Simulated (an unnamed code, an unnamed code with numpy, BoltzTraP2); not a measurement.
# What limits the mobility in Zn2SeS, part 2 of 2

Estimate the carrier mobilities of Zn2SeS from masses, dielectric constants, phonons and deformation potentials. The cell was relaxed beforehand at this level; its volume lies 3.5 % under that of the starting entry.

unnamed code; DFT PBEsol+D4, scalar-relativistic, plane waves, PAW.

So far, mean eps_0 (ions relaxed, fixed cell): step 5 (linear response at Γ) 9.49.

**6. Models fed with these numbers (continued)**

Parabolic valleys; elastic rates added, polar scattering with in-scattering (Rode's ladder). Holes at 300 K, model:

```
n = N_ionised (cm^-3)  mobility (cm²/Vs)  |S| (uV/K)  conductivity (S/cm)  power factor (uW/cm K²)
              1.00e15               97.9        1084               0.0157                   0.0184
              1.00e16               96.3         887                0.154                    0.121
              1.00e17               88.7         695                 1.42                    0.686
              1.00e18               68.3         514                 10.9                     2.89
              1.00e19               48.5         335                 77.6                     8.69
              1.00e20               40.3         154                  645                     15.4
```

Isotropic Froehlich model, one effective LO mode; binding, v, w, mass and radius near 0 K, while the mobility takes v and w at 300 K. Polarons, by row:

```
 carrier  Froehlich alpha  alpha hw (meV)  Feynman binding energy (meV)     v     w  model mass v²/w² (band masses)  radius (Å)  Hellwarth mobility at 300 K (cm²/Vs)
electron            0.303            11.3                          11.4  2.98  2.91                            1.05         129                                   864
    hole            0.748            27.9                          28.3  3.03  2.85                            1.13        32.9                                  70.7
```

300 K, model. Table of mobility by carriers; values in cm²/Vs:

```
carriers (cm^-3)  electron, mobility  hole, mobility
          1.0e15                1120            97.9
          1.0e16                1050            96.3
          1.0e17                 842            88.7
          1.0e18                 594            68.3
          1.0e19                 490            48.5
          1.0e20                 416            40.3
```

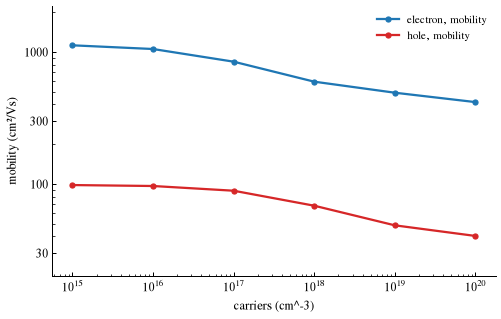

Mobility, plotted against carriers.

Models at n = N_ionised = 1e16 cm^-3; no intervalley or optical deformation scattering. The electron mobility by temperature; values in cm²/Vs:

```
temperature (K)  Hellwarth polaron  acoustic  polar optical  impurity  total
            100               8090     1.8e5          32500     19400   8440
            150               2590     98200           6630     29700   4010
            200               1490     63900           2810     41000   2180
            300                864     34800           1170     65700   1050
            400                649     22600            772     92700    720
            500                540     16200            609     1.2e5    573
            700                425      9780            468     1.8e5    438
```

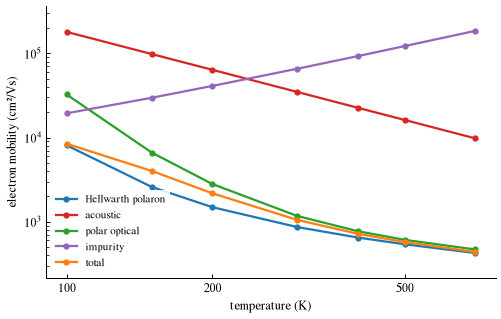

Electron mobility against temperature.

Models at n = N_ionised = 1e16 cm^-3; no intervalley or optical deformation scattering. The hole mobility by temperature; values in cm²/Vs:

```
temperature (K)  Hellwarth polaron  acoustic  polar optical  impurity  total
            100                657      9240           2910      7290   1350
            150                210      5030            592     11800    455
            200                121      3270            251     16700    218
            300               70.7      1780            104     27700   96.3
            400               53.4      1160           68.6     39800   63.9
            500               44.7       827           54.1     53000   50.2
            700               35.5       499           41.6     81800   37.6
```

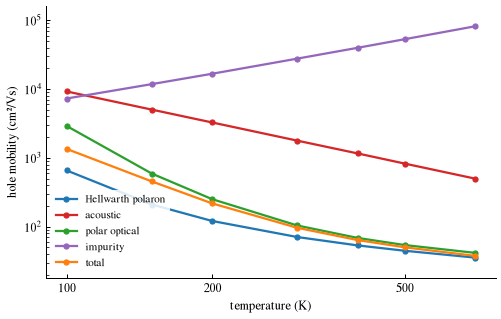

Hole mobility against temperature.

Formulas: α = (e²/4πε₀ħ)(1/ε∞ − 1/ε₀)√(m/2ħω) with the density-of-states mass of one valley; Feynman's variational v and w at temperature (Ōsaka), with Hellwarth's mobility on the conductivity mass; acoustic rate ∝ D² kT g(E)/C; Brooks–Herring impurities; elastic rates added at each energy, and the polar term solved with its in-scattering on Rode's ladder of energies E ± ħω; hydrogenic level 13.6 eV · m/ε₀² on the conductivity mass. The relaxation-time rows were computed again from the same inputs, since a first pass had left out the in-scattering and read low.

The models took:

| Item | Value |
| --- | --- |
| masses from | DFT PBEsol+D4, scalar-relativistic, plane waves, PAW  |
| coupling from | DFT PBEsol+D4, scalar-relativistic, plane waves, PAW  |
| ε∞ | 6.726  |
| ε static | 9.491  |
| LO energy | 37.35 meV, effective (Hellwarth-Biaggio B) |
| longitudinal modulus | 128.3 GPa |
| potential reference | deepest semicore band  |
| electron DOS mass | 0.134 m_e, one valley and band |
| electron conductivity mass | 0.134 m_e |
| electron valleys or bands | 1  |
| electron deformation potential | 5.85 eV (0.5 at least) |
| hole DOS mass | 0.819 m_e, one valley and band |
| hole conductivity mass | 0.611 m_e |
| hole valleys or bands | 2  |
| hole deformation potential | 3.12 eV (0.5 at least) |

**7. What came out**

| Quantity | Value |
| --- | --- |
| electron polaron | α = 0.303, binding 11.4 meV, Hellwarth mobility (polar modes) 864 cm²/Vs at 300 K |
| hole polaron | α = 0.748, binding 28.3 meV, Hellwarth mobility (polar modes) 70.7 cm²/Vs at 300 K |
| electron mobility, model, 300 K, 1e17 cm⁻³ | 842 cm²/Vs |
| hole mobility, model, 300 K, 1e17 cm⁻³ | 88.7 cm²/Vs |
| electron hydrogenic level | 20.3 meV, effective-mass donor or acceptor, conductivity mass and static constant |
| electron bohr radius | 37.4 Å |
| Fröhlich estimate of the gap shift | -39.2 meV, zero-point, weak-coupling estimate |

In words: The relaxation-time mobilities include in-scattering, computed again from the inputs after a first pass without it. Both carriers couple weakly to the polar modes (α under 1), and a band picture holds. The continuum model cannot tell whether a carrier traps itself on a few atoms, as holes do in many halides and oxides. Two models stand side by side: the polaron model dresses the carrier and counts polar modes alone, while the relaxation-time model keeps the bare mass and adds acoustic and impurity scattering, so their mobilities need not agree. Hellwarth's formula also reads low where kT is well under the phonon energy, by about 3kT/2ħω. For electrons at 300 K and 1e16 cm⁻³ the polar optical scattering limits the model's mobility. For holes at 300 K and 1e16 cm⁻³ the polar optical scattering limits the model's mobility. These are closed-form models on parabolic, isotropic bands, good for trends. They leave out intervalley, optical deformation and piezoelectric scattering, so where polar coupling is weak the mobilities can be several times too high, for holes up to ten times. Semilocal functionals usually give gaps that are too small, and light masses that are too light along with them. Spin–orbit coupling is left out, which can shift and split bands of the heavier elements. In the phonons the dispersion term enters with its coefficients frozen at the resting geometry.

Wall times in the study that this comes from, which may hold more runs than are used here (unnamed code, PBEsol+D4, Zn2SeS, 4 atoms, k-mesh 9×9×9, cutoff 420 eV), all on 2 threads of Intel Xeon Platinum 8488C (Sapphire Rapids), shared host:

| run | wall time |
| --- | --- |
| cell relaxation | 20 s |
| SCF and states at listed k-points, from a saved state | 12 s |
| DFPT phonons | 8.5 min |

[Launcher and loader lines and one remark on files are left out of these logs.]

[Logs are printed without paths, hosts, clocks, repeated set-up lines and the standing remarks that a program may print on its own settings, such as how far it seeks lower states.]

[Hosts, paths, dates, database ids (printed as entryN), source tags and the programs' standing remarks are cut or masked in the printed files.]
